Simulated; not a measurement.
## Single-point calculation of NiH3

System: NiH3 (P6₃/mmc, 8 atoms in the cell).
Method: DFT, PBE, plane waves, PAW, no spin polarisation.

The structure derives from a Materials Project entry.

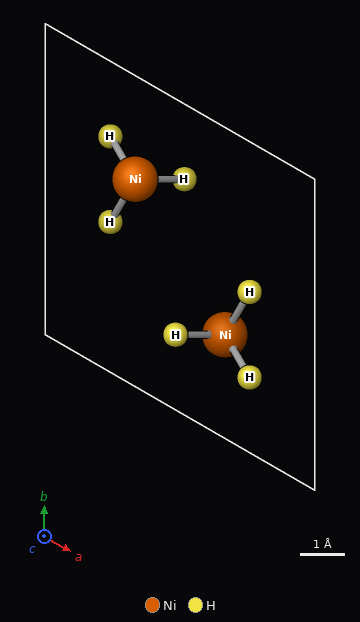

**Figure 1.** The structure (ball-and-stick view of the cell of the calculation, along the c axis). Near neighbours in the crystal (not all of them lie inside the picture): Ni has 6 H at 1.61 Å and 2 Ni at 2.28 Å; H has 2 Ni at 1.61 Å.

The input:
```yaml
crystal:
  lattice:
    - [7.1309090417, 0.0, 0.0]
    - [-3.5654545209, 6.1755483822, 0.0]
    - [0.0, 0.0, 2.2796013528]
  atoms:
    - { symbol: Ni, position: [0.6666666667, 0.3333333333, 0.25] }
    - { symbol: Ni, position: [0.3333333333, 0.6666666667, 0.75] }
    - { symbol: H, position: [0.4833489142, 0.2416744571, 0.75] }
    - { symbol: H, position: [0.7583255429, 0.2416744571, 0.75] }
    - { symbol: H, position: [0.7583255429, 0.5166510858, 0.75] }
    - { symbol: H, position: [0.5166510858, 0.7583255429, 0.25] }
    - { symbol: H, position: [0.2416744571, 0.7583255429, 0.25] }
    - { symbol: H, position: [0.2416744571, 0.4833489142, 0.25] }
kpoints:
  mp_grid: { grid: [6, 6, 16] }
hamiltonian:
  xc: pbe
scf:
  occupations: { method: gaussian, width: 0.1 }
output:
  forces: true
  eigenvalues: true
  stress: true
accuracy: medium
```

Command:
```bash
dft run input.yaml --threads 1 --pin off --max-ram 2560MiB --backend cpu --events-out ev --progress --plain --runs-dir out
```

Log:
```
Engine: dft, x86_64-unknown-linux-gnu
Pseudopotentials: kind: paw
Pseudopotential: Ni, paw, valence charge 18, recommended cutoff 420 eV (normal), Ni.paw
Pseudopotential: H, paw, valence charge 1, recommended cutoff 420 eV (normal), H.paw
Functional definition: PBE
  parameter kappa = 0.804
  parameter beta = 0.06672455060314922
  exchange = pbe_x(kappa = kappa, mu = beta*pi^2/3)
  correlation = pbe_c(beta = beta)
Crystal: 8 atoms, lattice volume = 100.387 Å³
Basis set: ecut = 420 eV, 1969 PW (Γ), exchange–correlation on 96×96×32 points (8 copies of the dense FFT grid, shifted against one another)
Bands: 29, of which v1, the nominal top of the filled ones, is band 21 counted from 1 (20 counted from 0)
Symmetry: 24 space group operations
Space group: P63/mmc (ITA 194), of the structure as read, at distance tolerance 4.6e-5 Å
k-points: 63 of 576
Non-local potential: Ni, projectors of the file, l = 0: 3, l = 1: 2, l = 2: 3, l = 3: 1
Non-local potential: H, projectors of the file, l = 0: 2, l = 1: 1
PAW form: soft (Blöchl's): semilocal exchange-correlation on the pseudo side does not see the compensation charge
PAW one-centre angular grid: Ni, 590 points (default); XC on 64 Gauss nodes
PAW one-centre angular grid: H, 110 points (default); XC on 64 Gauss nodes
Initial density: superposition of atomic densities (neutral atoms: chi_scale 0, normalization atom), corrected by the library's trained network
Initial wavefunctions: pseudopotential atomic-orbital guess
Functional: x = pbe(κ = 0.804, μ = 0.2195149727645171), c = pbe(β = 0.06672455060314922)
SCF iter   1: F=—  HF=-11772.639757 eV  |F-HF|=—  |Δ(HF+E_count)|=         —  Δρ=8.78e-3  dr2=3.20e-2  ethr=1.77e-3  ⟨swp⟩=6.0  Hψ=8336  notcnv=0  defer=7
preconditioner: auto → none  [metal: Δε(μ)=0.105 eV  Ē_g=8.970 eV  σ=0.100 eV  W_gap=0.46  n_scr=18 (ndim 8)  ℏωp=18.9 eV  f_vac=0.357  D(μ)=0.47/eV (n_scr^D=0)  sad-step TF]
SCF iter   2: F=—  HF=-11772.634972 eV  |F-HF|=—  |Δ(HF+E_count)|=   4.79e-3  Δρ=5.10e-3  dr2=1.72e-2  ethr=7.61e-5  ⟨swp⟩=1.3  Hψ=2379  notcnv=0  defer=27
SCF iter   3: F=—  HF=-11772.650609 eV  |F-HF|=—  |Δ(HF+E_count)|=   1.56e-2  Δρ=1.28e-2  dr2=1.19e-1  ethr=4.09e-5  ⟨swp⟩=2.0  Hψ=3044  notcnv=0  defer=27  recentre
SCF iter   4: F=—  HF=-11772.633795 eV  |F-HF|=—  |Δ(HF+E_count)|=   1.68e-2  Δρ=8.14e-4  dr2=5.29e-4  ethr=4.09e-5  ⟨swp⟩=2.6  Hψ=3183  notcnv=0  defer=27
SCF iter   5: F=—  HF=-11772.634135 eV  |F-HF|=—  |Δ(HF+E_count)|=   3.41e-4  Δρ=2.14e-4  dr2=2.61e-5  ethr=1.26e-6  ⟨swp⟩=1.8  Hψ=2941  notcnv=0  defer=175
SCF iter   6: F=—  HF=-11772.634126 eV  |F-HF|=—  |Δ(HF+E_count)|=   9.88e-6  Δρ=9.55e-5  dr2=6.27e-6  ethr=6.22e-8  ⟨swp⟩=1.1  Hψ=1663  notcnv=0  defer=175
SCF iter   7: F=-11772.634125 eV  HF=-11772.634125 eV  |F-HF|=1.64e-8  |Δ(HF+E_count)|=   6.49e-7  Δρ=4.84e-6  dr2=1.64e-8  ethr=2.38e-10  ⟨swp⟩=8.7  Hψ=9573  notcnv=0
SCF 1 converged in 7 iterations: F = -11772.634125 eV  dr2 = 1.64e-8
  greatest PAW one-centre occupation: 1.000 electrons in one spin orbital (limit 2), on the Ni atom at site 1 (counted from 0), in its partial waves of l = 1
```

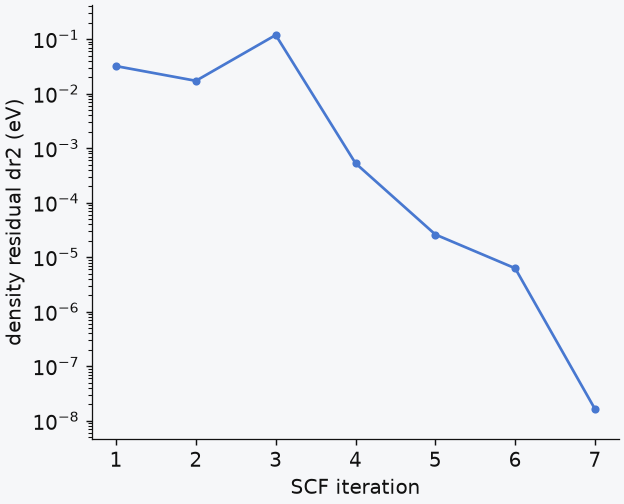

**Figure 2.** Convergence of the self-consistent field: density residual dr2 against the SCF iteration. The residual comes down, with one marked jump up, by a factor of about 7, at step 3.

```
SCF converged after 7 iterations
Free energy (F): -11772.634125 eV
Harris-Foulkes:  -11772.634125 eV  (|F-HF|=1.64e-8)
Internal energy: -11772.631807 eV  (E = F + TS)
E sigma→0 (E₀):  -11772.632966 eV
Entropy (-TS):   -0.002318 eV (-0.290 meV/atom)
Fermi energy:    0.998172 eV
--- Per-component energies (eV) ---
  E_band       = -1221.519175
  E_kinetic    = 643.284639
  E_local      = -13783.390417  (includes V_loc(G=0)·N_el)
  E_nonlocal   = 1271.223139
  E_hartree    = 5988.609079
  E_xc         = -222.256526
  E_vxc        = -286.594927  (∫ρ·V_xc dr)
  E_paw        = -3256.326387  (= ΣΔE_a)
  E_vpaw       = -1043.266953  (= ΣTr[D̂ρ^β])
  E_aug_tail   = -0.005999  (compensation charges beyond the density's cutoff)
  E_ewald      = -2413.769334
  E_smearing   = -0.002318  (= −TS)
  E_closure    = 0.000000  (closes the sum)
  Σ components = -11772.634125   (vs F -11772.634125, Δ=0.00e0)
--- Forces (eV/Å), atoms counted from 1 ---
  atom   1  Ni     0.00000000     0.00000000     0.00000000
  atom   2  Ni    -0.00000000     0.00000000     0.00000000
  atom   3  H      0.00056097     0.00032387     0.00000000
  atom   4  H     -0.00056097     0.00032387     0.00000000
  atom   5  H      0.00000000    -0.00064775     0.00000000
  atom   6  H     -0.00056097    -0.00032387     0.00000000
  atom   7  H      0.00056097    -0.00032387     0.00000000
  atom   8  H     -0.00000000     0.00064775     0.00000000
  max |Σ_I F_I| component: 1.32e-18 eV/Å
--- Stress (GPa, compression-positive) ---
        0.045257      -0.000000      -0.000000
       -0.000000       0.045257       0.000000
       -0.000000       0.000000       0.013229
  P = ⅓ Tr σ = 0.0346 GPa (0.346 kbar)
--- Band table (eV; the first three rows and the last of 63) ---
  k-point 0: bands = ["-102.5019", "-102.5019", "-63.0799", "-63.0799", "-62.7137", "-62.7137", "-62.7136", "-62.7136", "-7.7298", "-7.1664", "-2.9560", "-2.9560", "-2.7252", "-2.7252", "-2.2109", "-1.7122", "-0.4982", "-0.4982", "-0.1787", "-0.1787", "-0.1754", "-0.1754", "0.3911", "0.3911", "5.7918", "8.6381", "8.6381", "8.6510", "8.6510"]
  k-point 1: bands = ["-102.5005", "-102.5005", "-63.0915", "-63.0915", "-62.7124", "-62.7124", "-62.7124", "-62.7124", "-7.6093", "-7.0438", "-2.9740", "-2.9740", "-2.7739", "-2.7739", "-2.1387", "-1.6530", "-0.6846", "-0.6846", "-0.3887", "-0.3887", "0.1459", "0.1459", "0.6849", "0.6849", "5.8917", "8.7116", "8.7116", "8.7761", "8.7761"]
  k-point 2: bands = ["-102.4966", "-102.4966", "-63.1247", "-63.1247", "-62.7088", "-62.7088", "-62.7087", "-62.7087", "-7.2538", "-6.6829", "-3.0441", "-3.0441", "-2.9204", "-2.9204", "-1.9299", "-1.4821", "-0.8325", "-0.8325", "-0.6407", "-0.6407", "0.7021", "0.7021", "1.2096", "1.2096", "6.1904", "8.8889", "8.8889", "9.1842", "9.1842"]
  k-point 62: bands = ["-102.4656", "-102.4656", "-63.3828", "-63.3828", "-62.6801", "-62.6801", "-62.6801", "-62.6801", "-4.0397", "-4.0397", "-4.0397", "-4.0397", "-2.8808", "-2.8808", "-0.3877", "-0.3877", "-0.3855", "-0.3855", "-0.0627", "-0.0627", "5.4433", "5.4433", "5.4728", "5.4728", "6.7952", "6.7952", "9.5383", "9.5383", "9.6688"]
```

Key numbers:

| quantity | value |
| --- | --- |
| outcome | converged |
| space group (tolerance 0.01 Å) | P6₃/mmc (194) |
| electrons treated | 42 |
| free energy | −11772.6341 eV |
| Fermi energy | 0.998 eV |
| gap on the k-point mesh | none (metallic) |
| pressure | 0.03 GPa |
| largest force (length of the vector) | 0.001 eV/Å |
| hardware | 1 thread of Intel Xeon (Granite Rapids), 192 GiB of memory available, shared host |
| wall time | 4.4 s |
| peak memory | 0.47 GiB |

Notes:

Settings chosen away from the usual ones: accuracy set to medium; basis.ecutwfc removed. The run has no spin polarisation, so a magnetic state may lie lower.
